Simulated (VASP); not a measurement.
# Counting the atoms in a cell of DyN

DyN, tetragonal, space group I4/mmm (No. 139), a = 3.429 Å and c = 4.878 Å. Cell and atoms were relaxed with PBEsol+U in VASP.

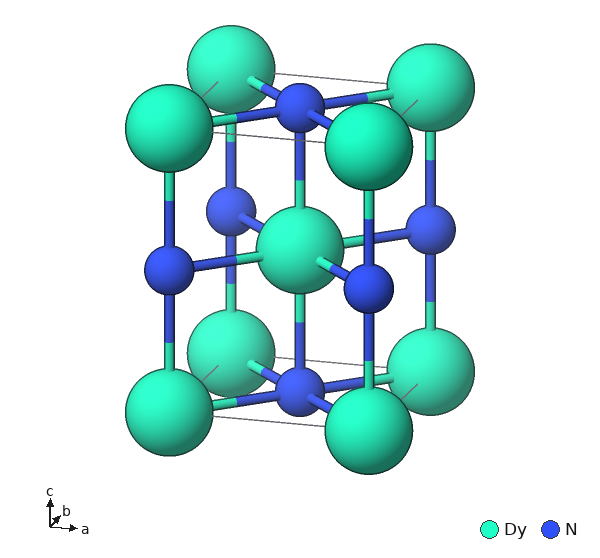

An atom on a face belongs half to this cell, one on an edge a quarter and one at a corner an eighth, since the neighbouring cells share it. That gives:

| element | place | drawn | share of each | atoms |
| --- | --- | --- | --- | --- |
| Dy | at a corner | 8 | 1/8 | 1 |
| Dy | inside | 1 | 1 | 1 |
| N | on an edge | 4 | 1/4 | 1 |
| N | on a face | 2 | 1/2 | 1 |

So the cell holds 2 Dy and 2 N, which is two formula units of DyN.

Its volume is 57.35 Å³ and the atoms in it weigh 353.01 u, so the density is 353.01 × 1.6605 / 57.35 = 10.22 g/cm³.

The run (VASP, cell relaxation, PBEsol+U, spin-polarised, DyN, 4 atoms, k-mesh 8×8×8, cutoff 520 eV) took 35 min on 4 MPI ranks of Intel Xeon 6975P-C (Granite Rapids), shared host.
